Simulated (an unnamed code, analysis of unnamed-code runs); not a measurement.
# MgS2O7 (P-1), nudged elastic band: V_O hop (2.4 Å) (q = 0), part 2 of 4

Aim: the barrier of one jump in MgS2O7 (P-1) at charge 0: V_O hop (2.4 Å). The model is a cell of 40 host atoms with 1 O taken out; O is the atom that moves.

unnamed code; plane-wave PAW DFT, r2SCAN; nudged elastic band between two relaxed defect structures.

So far: The structure; Relaxation of the start point, charge 0.

## (2) Relaxation of the start point, charge 0 (continued)

Level of this step: plane-wave PAW DFT, r2SCAN; relaxation of all atoms of a defect supercell (unnamed code).

Step by step:

```
step  energy less that of the first step (eV)  largest force component (eV/Å)
   1                                   0.0000                          3.8600
   2                                  -0.4998                          2.5866
   3                                  -0.7989                          0.8916
   4                                  -0.9383                          0.6141
   5                                  -0.9647                          0.3677
   6                                  -0.9846                          0.1169
   7                                  -0.9787                          0.1449
   8                                  -0.9882                          0.1077
   9                                  -0.9874                          0.1919
  10                                  -0.9893                          0.0881
  11                                  -0.9891                          0.0497
  12                                  -0.9896                          0.0578
  13                                  -0.9888                          0.0312
  14                                  -0.9898                          0.0062
```

Relaxation steps 7, 9, 11, 13 were tried and not accepted.

The atoms that moved most (Å, from the sites as typed, ahead of the random displacement, the mean shift of all atoms taken out):

```
atom      dx      dy      dz  length
 Mg3  -0.091   0.078   0.137   0.182
 O32   0.151  -0.068  -0.048   0.173
 O31   0.091  -0.090   0.026   0.131
 O35   0.105  -0.014   0.073   0.129
 O27  -0.084  -0.076   0.050   0.124
 S11  -0.013   0.113   0.045   0.122
 O24  -0.064  -0.068  -0.078   0.122
 O23   0.093  -0.047  -0.034   0.110
```

Final coordinates:

```xyz
39
Lattice="2.9823 6.7151 0.0048 -6.8405 6.7024 -0.0025 -0.6810 -0.5611 8.1909" Properties=species:S:1:pos:R:3 pbc="T T T"
Mg   -0.9945    3.3724    0.0568
Mg   -2.8580   10.0367   -0.0148
Mg   -4.8110    6.5030    4.2309
Mg    0.1975    6.4334    4.0676
S    -4.2135    3.8780    6.2380
S     0.6996    3.9093    6.3251
S    -5.1927    8.9465    1.8991
S    -0.3388    8.9853    1.9507
S    -0.3659    1.3483    5.6536
S    -2.2298    7.9941    5.5909
S    -2.3117    4.9725    2.5923
S    -4.1467   11.5338    2.5458
O    -2.9717    3.2910    6.6674
O    -4.9010    9.9801    6.7044
O     0.3861    2.8355    1.5396
O    -1.5854    9.5801    1.4873
O    -5.1947    4.0622    7.2839
O    -0.2598    4.0618    7.3952
O    -4.2589    8.7829    0.8096
O     0.6321    8.8287    0.8756
O    -4.0352    5.0411    5.4042
O     0.8826    5.0823    5.5181
O    -5.3203    7.7602    2.7105
O    -0.5664    7.7450    2.6706
O     0.0097    2.8736    5.2500
O    -1.8954    9.5373    5.1826
O    -2.7260    3.2361    3.0164
O    -4.4977    9.9901    2.9550
O    -1.2721    1.0095    4.5860
O    -3.1671    7.6460    4.5400
O    -1.2599    5.1036    3.6062
O    -3.1291   11.8347    3.5327
O    -5.9573    7.3127    5.6190
O    -0.9806    7.2803    5.5321
O     1.4700    5.5743    2.6967
O    -0.9245    1.3787    6.9845
O    -2.7923    8.0337    6.9225
O    -1.7782    4.8376    1.2277
O    -3.6749   11.5028    1.1797
```

Neighbours of O38 at the end:

```
atom  distance (Å)
 S11         1.471
 Mg1         2.033
 O31         2.449
 O27         2.581
 O20         2.806
 O15         2.965
 O13         2.967
 O18         2.996
```

This step gave:

```yaml
free_energy: -30302.3620 eV
largest_move_from_the_ideal_geometry_of_this_structure_a_common_shift_of_the_far_atoms_taken_out: 0.1978 Å
```

The relaxation gained 0.990 eV and ended with a largest force component of 0.0061 eV/Å.

## (3) Relaxation of the end point, charge 0

The end point is relaxed in the same cell and settings, so that the two energies compare.

q0.end/input.yaml reads:

```yaml
crystal:
  lattice:
    - [2.98231534, 6.71506141, 0.00484048]
    - [-6.84051911, 6.70243075, -0.00247498]
    - [-0.68096731, -0.56105045, 8.19086911]
  atoms:
    - { symbol: Mg, position: [0.25, 0.25, 0.0] }
    - { symbol: Mg, position: [0.75, 0.75, 0.0] }
    - { symbol: Mg, position: [0.25, 0.75, 0.5] }
[... 4 atom lines left out ...]
    - { symbol: S, position: [0.9265131, 0.43048291, 0.23373635] }
[... 2 atom lines left out ...]
    - { symbol: S, position: [0.30952284, 0.44090306, 0.31105917] }
[... 4 atom lines left out ...]
    - { symbol: O, position: [0.85512908, 0.58720749, 0.1849953] }
    - { symbol: O, position: [0.01027664, 0.66871573, 0.89727027] }
[... 2 atom lines left out ...]
    - { symbol: O, position: [0.98972336, 0.33128427, 0.10272973] }
[... 3 atom lines left out ...]
    - { symbol: O, position: [0.80183171, 0.390447, 0.33524771] }
[... 2 atom lines left out ...]
    - { symbol: O, position: [0.12068697, 0.40355109, 0.36223842] }
[... 2 atom lines left out ...]
    - { symbol: O, position: [0.54334923, 0.64608129, 0.56304172] }
    - { symbol: O, position: [0.45665077, 0.35391871, 0.43695828] }
[... 6 atom lines left out ...]
    - { symbol: O, position: [0.25908, 0.599079, 0.321171] }
    - { symbol: O, position: [0.83788461, 0.89141143, 0.14698138] }
basis:
  ecutwfc: 500
  xc_grid: 2
hamiltonian:
  xc: r2scan
kpoints:
  mp_grid: { grid: [1, 1, 1] }
scf:
  occupations: { method: fixed }
  max_iter: 80
output:
  forces: true
relax:
  f_tol: 0.02
  max_steps: 70
  random_displacement: { amplitude: 0.03, seed: 5808 }
```

The run is started by

```console
$ dft run input.yaml --threads 4 --pin off --max-ram 7536MiB --backend cpu --events-out ev --progress --plain --runs-dir out
```

Numbers of over 12 decimals in the logs are rounded to 6 here.

Output:

```text
[...]
Crystal: 39 atoms, lattice volume = 540.017 Å³
Basis set: ecut = 500 eV, 13683 PW (Γ), exchange–correlation on 108×144×128 points (8 copies of the dense FFT grid, shifted against one another)
Bands: 164, of which v1, the nominal top of the filled ones, is band 125 counted from 1 (124 counted from 0)
Symmetry: 1 space group operations
k-points: 1
[...]
SCF iter   1: F=—  HF=-30300.577759 eV  |F-HF|=—  |Δ(HF+E_count)|=         —  Δρ=9.65e-3  dr2=5.78e-1  dr2_τ=4.28e0  ethr=1.77e-3  ⟨swp⟩=5.0  Hψ=585  notcnv=0  defer=36
[...]
SCF iter   7: F=-30301.155716 eV  HF=-30301.155712 eV  |F-HF|=4.15e-6  |Δ(HF+E_count)|=   1.49e-5  Δρ=2.39e-5  dr2=3.94e-6  dr2_τ=2.81e-7  ethr=4.00e-9  ⟨swp⟩=5.0  Hψ=523  notcnv=0
SCF 1 converged in 7 iterations: F = -30301.155716 eV  dr2 = 3.94e-6
[...]
- { symbol: S, position: [0.571495, 0.070585, 0.770751] }
    - { symbol: S, position: [0.424389, 0.931851, 0.230523] }
    - { symbol: S, position: [0.926935, 0.431384, 0.238742] }
    - { symbol: S, position: [0.192076, 0.056083, 0.678411] }
    - { symbol: S, position: [0.699019, 0.559089, 0.686587] }
    - { symbol: S, position: [0.325824, 0.434184, 0.308616] }
    - { symbol: S, position: [0.808166, 0.937775, 0.314419] }
    - { symbol: O, position: [0.155465, 0.416149, 0.826063] }
    - { symbol: O, position: [0.644406, 0.913519, 0.816820] }
    - { symbol: O, position: [0.353976, 0.090056, 0.185273] }
    - { symbol: O, position: [0.847468, 0.588940, 0.188381] }
    - { symbol: O, position: [0.011869, 0.672008, 0.902650] }
    - { symbol: O, position: [0.499870, 0.167445, 0.902385] }
    - { symbol: O, position: [0.487058, 0.836395, 0.096683] }
    - { symbol: O, position: [0.999772, 0.338575, 0.102350] }
[...]
- { symbol: O, position: [0.152791, 0.104073, 0.842085] }
    - { symbol: O, position: [0.665514, 0.608106, 0.850230] }
    - { symbol: O, position: [0.267670, 0.596570, 0.318598] }
    - { symbol: O, position: [0.837433, 0.891270, 0.149452] }
[key lines of the parts left out:]
SCF converged after 7 iterations
Free energy (F): -30302.407332 eV
Fermi energy:    1.606464 eV
```

The job ended after 45 s (4 threads of Arm Neoverse V2, shared host; peak memory 0.76 GiB; 2.8 min of CPU time).

Relaxation path:

```
step  energy less that of the first step (eV)  largest force component (eV/Å)
   1                                   0.0000                          5.3808
   2                                  -0.6453                          2.9224
   3                                  -1.0994                          0.7350
   4                                  -1.1859                          0.5520
   5                                  -1.2293                          0.3543
   6                                  -1.2410                          0.1508
   7                                  -1.2472                          0.1030
   8                                  -1.2492                          0.0670
   9                                  -1.2510                          0.0418
  10                                  -1.2514                          0.0481
  11                                  -1.2513                          0.0345
  12                                  -1.2514                          0.0481
  13                                  -1.2513                          0.0345
  14                                  -1.2516                          0.0286
  15                                  -1.2516                          0.0080
```

Relaxation steps 11, 13 were tried and not accepted.

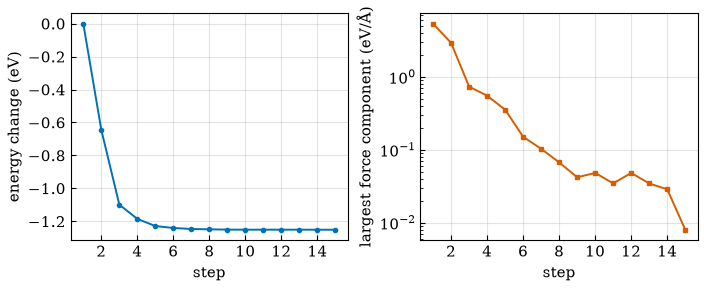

Energy and largest force along the relaxation.

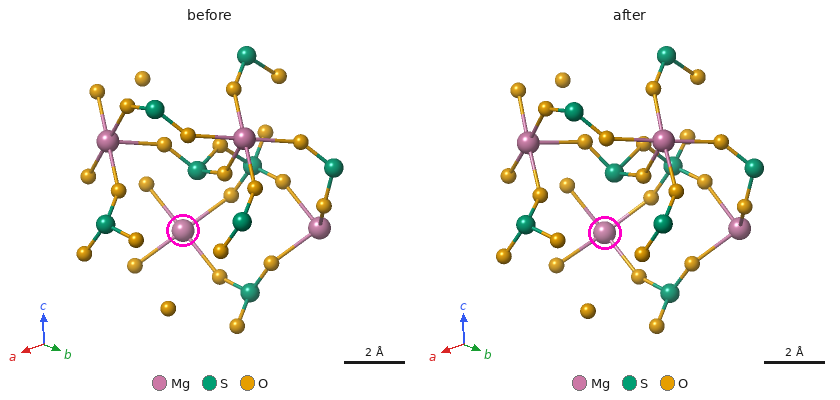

Before and after: the atoms that start within 5 Å of the centre. Mg1, which moves most, is ringed if it is among them. Bonds to atoms that aren't drawn are left out.

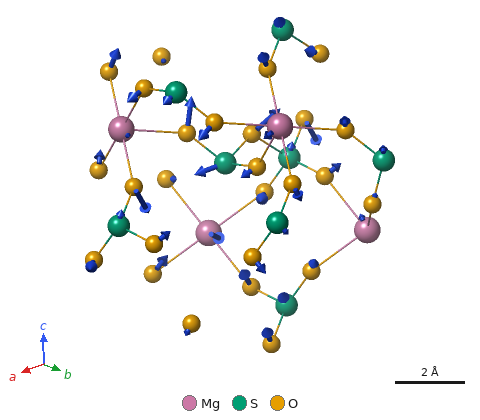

Displacements in the relaxation from the typed sites near the centre, exaggerated, the mean shift taken out; the longest in the cell stands for 0.20 Å. Bonds to atoms that aren't drawn are left out.

The atoms that moved most (Å, from the sites as typed, ahead of the random displacement, the mean shift of all atoms taken out):

```
atom      dx      dy      dz  length
 Mg1   0.025  -0.187  -0.079   0.205
 O24  -0.001  -0.123  -0.144   0.190
 O27  -0.082  -0.116   0.063   0.156
 O31  -0.023  -0.033   0.133   0.138
 O13  -0.004   0.087   0.091   0.126
 O36   0.005  -0.087  -0.089   0.125
 O20  -0.025   0.116  -0.003   0.119
 O22  -0.057   0.030   0.096   0.115
```

Neighbours of O38 at the end:

```
atom  distance (Å)
 S11         1.467
 Mg3         2.037
 O31         2.437
 O27         2.577
 O23         2.895
 O30         2.914
 O32         2.959
 O21         3.008
```

Numbers from this step:

| Quantity | Value |
| --- | --- |
| free energy | -30302.4073 eV |
| largest move from the ideal geometry of this structure, a common shift of the far atoms taken out | 0.1991 Å |

The relaxation gained 1.252 eV and ended with a largest force component of 0.0080 eV/Å. The end lies 0.045 eV below the start.

(Part 2 of 4 ends here.)

[Logs are printed without paths, hosts, clocks, repeated set-up lines and the standing remarks that a program may print on its own settings, such as how far it seeks lower states.]

[Hosts, paths, dates, database ids (printed as entryN), source tags and the programs' standing remarks are cut or masked in the printed files.]
